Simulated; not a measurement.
# Run report: Bi$_{2}$TeSe$_{2}$, single-point calculation

System: Bi$_{2}$TeSe$_{2}$ (R-3m, 5 atoms in the cell).
Method: DFT, PBE, plane waves, PAW, no spin polarisation.

The structure derives from an entry of the Crystallography Open Database. The geometry comes from this level: r2scan-rvv10 (a point of a series of volumes). It belongs to a series of runs on one base structure; here: volume +12%. Figures and captions count atoms from 1; the log counts them from 0 in places.

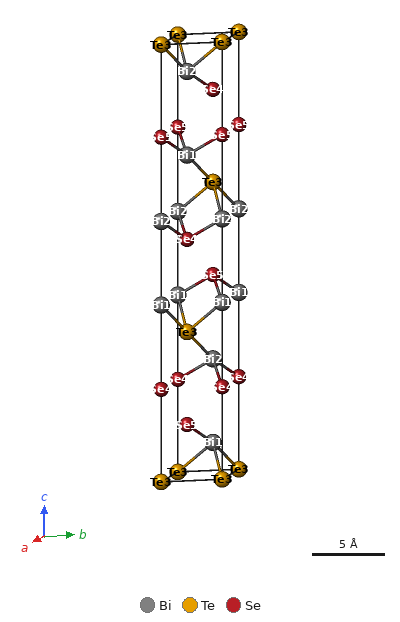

**Figure 1.** The structure (ball-and-stick view of the cell 3 times as large as that of the calculation, set on its symmetry axes, seen slightly off an axis; atoms are numbered from 1 in the order of the input). An atom can appear more than once, as a periodic image.

### The input
```yaml
crystal:
  lattice:
    - [2.1984944197, 1.269301345, 10.3121700754]
    - [-2.1984944197, 1.269301345, 10.3121700754]
    - [0.0, -2.5386026901, 10.3121700754]
  atoms:
    - { symbol: Bi, position: [0.4044074781, 0.4044074781, 0.4044074781] }
    - { symbol: Bi, position: [0.5955925219, 0.5955925219, 0.5955925219] }
    - { symbol: Te, position: [0.0, 0.0, 0.0] }
    - { symbol: Se, position: [0.2117279509, 0.2117279509, 0.2117279509] }
    - { symbol: Se, position: [0.7882720491, 0.7882720491, 0.7882720491] }
kpoints:
  mp_grid: { grid: [4, 4, 4] }
hamiltonian:
  xc: pbe
scf:
  occupations: { method: fermi_dirac, width: 0.02 }
  n_extra_bands: 5
output:
  forces: true
  stress: true
  eigenvalues: true
basis:
  ecutwfc: 260
```

Run on 2 threads of Arm Neoverse V1, 24 GiB of memory available, shared host.

Launched with:
```bash
dft run input.yaml --threads 2 --pin off --max-ram 3686MiB --backend cpu --events-out ev --progress --plain --runs-dir out
```

### Log
```
Warning: basis.ecutwfc = 260 eV is below the records' recommended 420 eV, and the density's cutoff is lower with it unless basis.ecutrho_ratio is high enough to keep the records' density cutoff: compare with a run at a higher cutoff
basis.fft_grid_basis auto: the FFT boxes are laid along the combinations [[1, 0, -1], [0, 1, -1], [0, 0, 1]] of the cell's own vectors, 4.397, 4.397 and 10.620 Å long. The dense box has 24×24×60 points. Along the cell's own vectors, as sized, it would have 60×60×60, 6.25 times as many. Of the 12 symmetry operations that the crystal satisfies within crystal.symmetry.tolerance (time reversal apart; of a slab, those that keep its plane) the dense box along the cell's own vectors carries 12, and the one as laid loses 8 of those. basis.fft_grid_basis: typed keeps the cell's own vectors: state it where this run's energies or levels are differenced outside the engine with another run's, or held beside a run that keeps those vectors.
scf.n_extra_bands = 5 over 39 filled bands (N_el = 78.0): the run solves 44 bands
Engine: dft, aarch64-unknown-linux-gnu
Pseudopotentials: kind: paw
Pseudopotential: Bi, paw, valence charge 15, recommended cutoff 420 eV (normal), Bi.paw
Pseudopotential: Te, paw, valence charge 16, recommended cutoff 420 eV (normal), Te.paw
Pseudopotential: Se, paw, valence charge 16, recommended cutoff 420 eV (normal), Se.paw
Functional definition: PBE
  parameter kappa = 0.804
  parameter beta = 0.06672455060314922
  exchange = pbe_x(kappa = kappa, mu = beta*pi^2/3)
  correlation = pbe_c(beta = beta)
Crystal: 5 atoms, lattice volume = 172.660 Å³
Basis set: ecut = 260 eV, 1635 PW (Γ), FFT grids on a1−a3, a2−a3, a3, exchange–correlation on 48×48×120 points (8 copies of the dense FFT grid, shifted against one another)
Bands: 44, of which v1, the nominal top of the filled ones, is band 39 counted from 1 (38 counted from 0)
Symmetry: 12 space group operations
Space group: R-3m (ITA 166), of the structure as read, at distance tolerance 5.6e-5 Å
k-points: 13 of 64
Non-local potential: Bi, projectors of the file, l = 0: 2, l = 1: 2, l = 2: 2, l = 3: 2
Non-local potential: Te, projectors of the file, l = 0: 2, l = 1: 2, l = 2: 2, l = 3: 2
Non-local potential: Se, projectors of the file, l = 0: 2, l = 1: 2, l = 2: 3, l = 3: 1
PAW form: soft (Blöchl's): semilocal exchange-correlation on the pseudo side does not see the compensation charge
PAW one-centre angular grid: Bi, 590 points (default); XC on 64 Gauss nodes
PAW one-centre angular grid: Te, 590 points (default); XC on 64 Gauss nodes
PAW one-centre angular grid: Se, 590 points (default); XC on 64 Gauss nodes
Initial density: superposition of atomic densities (neutral atoms: chi_scale 0, normalization atom), corrected by the library's trained network
Initial wavefunctions: pseudopotential atomic-orbital guess
Functional: x = pbe(κ = 0.804, μ = 0.2195149727645171), c = pbe(β = 0.06672455060314922)
SCF iter   1: F=—  HF=-42710.365417 eV  |F-HF|=—  |Δ(HF+E_count)|=         —  Δρ=7.26e-3  dr2=3.96e-2  ethr=1.77e-3  ⟨swp⟩=7.3  Hψ=2022  notcnv=0
preconditioner: auto → Resta (q_TF=auto, 2.390 Å⁻¹)  ε∞=4.9  [insulator: Δε(μ)=0.681 eV  Ē_g=7.530 eV  σ=0.020 eV  W_gap=1.00  n_scr=42 (ndim 8)  ℏωp=15.0 eV  f_vac=0.058  D(μ)=0.00/eV (n_scr^D=0)  ε∞_Penn≈4.9]
SCF iter   2: F=—  HF=-42710.300664 eV  |F-HF|=—  |Δ(HF+E_count)|=   6.48e-2  Δρ=3.48e-3  dr2=1.27e-2  ethr=5.08e-5  ⟨swp⟩=2.0  Hψ=1238  notcnv=0  defer=10
SCF iter   3: F=—  HF=-42710.296710 eV  |F-HF|=—  |Δ(HF+E_count)|=   3.95e-3  Δρ=1.15e-3  dr2=5.23e-3  ethr=1.63e-5  ⟨swp⟩=2.0  Hψ=1124  notcnv=0  defer=10
SCF iter   4: F=—  HF=-42710.296167 eV  |F-HF|=—  |Δ(HF+E_count)|=   5.43e-4  Δρ=5.51e-4  dr2=3.76e-4  ethr=6.70e-6  ⟨swp⟩=2.0  Hψ=642  notcnv=0  defer=10
SCF iter   5: F=—  HF=-42710.296137 eV  |F-HF|=—  |Δ(HF+E_count)|=   2.99e-5  Δρ=1.23e-4  dr2=2.15e-5  ethr=4.82e-7  ⟨swp⟩=2.0  Hψ=744  notcnv=0  defer=10
SCF iter   6: F=—  HF=-42710.296141 eV  |F-HF|=—  |Δ(HF+E_count)|=   4.67e-6  Δρ=2.53e-5  dr2=1.24e-6  ethr=2.76e-8  ⟨swp⟩=2.0  Hψ=744  notcnv=0  defer=10
SCF iter   7: F=—  HF=-42710.296142 eV  |F-HF|=—  |Δ(HF+E_count)|=   1.01e-6  Δρ=5.04e-6  dr2=1.15e-7  ethr=1.58e-9  ⟨swp⟩=2.0  Hψ=744  notcnv=0  defer=10
SCF iter   8: F=-42710.296143 eV  HF=-42710.296143 eV  |F-HF|=9.01e-9  |Δ(HF+E_count)|=   8.49e-8  Δρ=1.67e-6  dr2=1.10e-8  ethr=1.28e-10  ⟨swp⟩=7.7  Hψ=1979  notcnv=0
SCF 1 converged in 8 iterations: F = -42710.296143 eV  dr2 = 1.10e-8
  greatest PAW one-centre occupation: 1.005 electrons in one spin orbital (limit 2), on the Te atom at site 2 (counted from 0), in its partial waves of l = 2
```

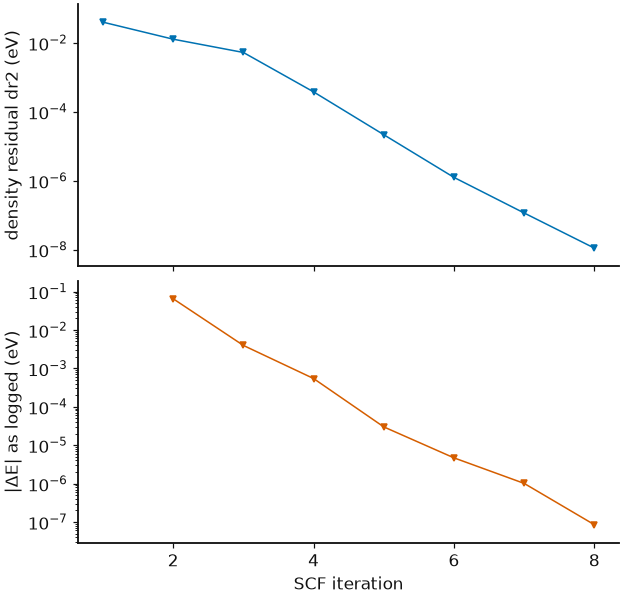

**Figure 2.** Convergence of the self-consistent field: density residual dr2 and size of the energy change against the SCF iteration. The residual falls at every step.

```
SCF converged after 8 iterations
Free energy (F): -42710.296143 eV
Harris-Foulkes:  -42710.296143 eV  (|F-HF|=9.01e-9)
Internal energy: -42710.296143 eV  (E = F + TS)
E sigma→0 (E₀):  -42710.296143 eV
Fermi energy:    7.276761 eV
--- Per-component energies (eV) ---
  E_band       = -1373.552039
  E_kinetic    = 1025.806751
  E_local      = -9793.866034  (includes V_loc(G=0)·N_el)
  E_nonlocal   = -376.268946
  E_hartree    = 4452.668370
  E_xc         = -635.100656
  E_vxc        = -587.782768  (∫ρ·V_xc dr)
  E_paw        = -29822.456254  (= ΣΔE_a)
  E_vpaw       = -546.749732  (= ΣTr[D̂ρ^β])
  E_aug_tail   = -0.027754  (compensation charges beyond the density's cutoff)
  E_ewald      = -7561.051620
  E_smearing   = -0.000000  (= −TS)
  E_closure    = 0.000000  (closes the sum)
  Σ components = -42710.296143   (vs F -42710.296143, Δ=0.00e0)
--- Forces (eV/Å), atoms counted from 1 ---
  atom   1  Bi     0.00000000    -0.00000000     0.05155509
  atom   2  Bi    -0.00000000     0.00000000    -0.05155509
  atom   3  Te    -0.00000000    -0.00000000    -0.00000000
  atom   4  Se     0.00000000    -0.00000000     0.55919016
  atom   5  Se    -0.00000000     0.00000000    -0.55919016
  max |Σ_I F_I| component: 1.11e-16 eV/Å
--- Stress (GPa, compression-positive) ---
       -3.596231       0.000000       0.000000
        0.000000      -3.596231      -0.000000
        0.000000      -0.000000      -3.574354
  P = ⅓ Tr σ = -3.5889 GPa (-35.889 kbar)
--- Band table (eV; the first three rows and the last of 13) ---
  k-point 0: bands = ["-40.6191", "-40.6191", "-40.6187", "-40.6187", "-40.6060", "-40.6060", "-40.6033", "-40.6033", "-40.5995", "-40.5935", "-29.1843", "-29.1743", "-29.1743", "-29.1253", "-29.1253", "-16.0703", "-16.0703", "-16.0691", "-16.0650", "-16.0650", "-16.0648", "-16.0648", "-16.0503", "-16.0476", "-16.0476", "-6.1518", "-5.8173", "-4.0844", "-2.4637", "-1.3610", "5.2330", "5.3493", "5.4943", "5.4943", "5.6106", "5.6106", "6.6478", "6.6478", "6.9410", "7.6120", "8.4309", "8.4309", "9.2237", "9.4788"]
  k-point 1: bands = ["-40.6192", "-40.6179", "-40.6176", "-40.6164", "-40.6091", "-40.6068", "-40.6033", "-40.6017", "-40.5983", "-40.5974", "-29.1889", "-29.1747", "-29.1731", "-29.1229", "-29.1213", "-16.0702", "-16.0699", "-16.0650", "-16.0643", "-16.0610", "-16.0597", "-16.0581", "-16.0529", "-16.0518", "-16.0491", "-5.7330", "-5.4638", "-3.8472", "-2.7965", "-1.8776", "3.7651", "4.1491", "4.6901", "4.8266", "5.1117", "5.6033", "6.2500", "6.4885", "6.6287", "8.3037", "8.6496", "9.0268", "9.7146", "9.9645"]
  k-point 2: bands = ["-40.6229", "-40.6198", "-40.6191", "-40.6178", "-40.6093", "-40.6068", "-40.6032", "-40.6030", "-40.6015", "-40.5994", "-29.1922", "-29.1773", "-29.1732", "-29.1264", "-29.1232", "-16.0782", "-16.0719", "-16.0665", "-16.0654", "-16.0618", "-16.0611", "-16.0595", "-16.0577", "-16.0522", "-16.0478", "-5.0520", "-4.9738", "-3.6590", "-3.3532", "-2.5734", "2.7192", "4.1793", "4.2318", "4.4909", "4.5588", "4.7388", "5.4903", "6.4098", "6.5857", "7.9612", "8.9115", "9.6835", "10.0158", "10.7195"]
  k-point 12: bands = ["-40.6161", "-40.6161", "-40.6119", "-40.6119", "-40.6048", "-40.6048", "-40.6041", "-40.6041", "-40.6034", "-40.6020", "-29.1959", "-29.1736", "-29.1736", "-29.1151", "-29.1151", "-16.0755", "-16.0720", "-16.0672", "-16.0672", "-16.0568", "-16.0568", "-16.0528", "-16.0528", "-16.0498", "-16.0498", "-6.0374", "-5.9714", "-3.9394", "-2.6844", "-1.2329", "5.0338", "5.4693", "5.4693", "5.5722", "5.6588", "5.6588", "6.5910", "6.5910", "6.7916", "7.8029", "8.6522", "8.6522", "9.0683", "9.2629"]
```

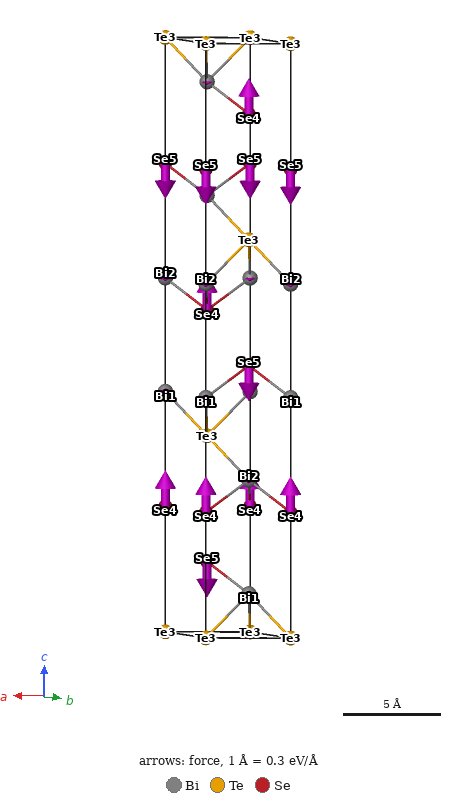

**Figure 3.** Forces on the atoms as pink arrows (ball-and-stick view of the cell 3 times as large as that of the calculation, set on its symmetry axes, seen at an oblique angle; atoms are numbered from 1 in the order of the input). The largest act on Se4, Se5 (0.56 eV/Å). The geometry is not a stationary point of this energy.

### Summary

| quantity | value |
| --- | --- |
| outcome | converged |
| space group (tolerance 0.01 Å) | R-3m (166) |
| electrons treated | 78 |
| free energy | −42710.2961 eV |
| Fermi energy | 7.277 eV |
| band gap | 0.67 eV |
| pressure | −3.59 GPa |
| largest force (length of the vector) | 0.559 eV/Å |
| wall time | 1.6 s (CPU time 3.1 s) |
| peak memory | 0.39 GiB |

The program warns: the cutoff is below the recommended one. Spin–orbit coupling is left out, which matters for Bi.
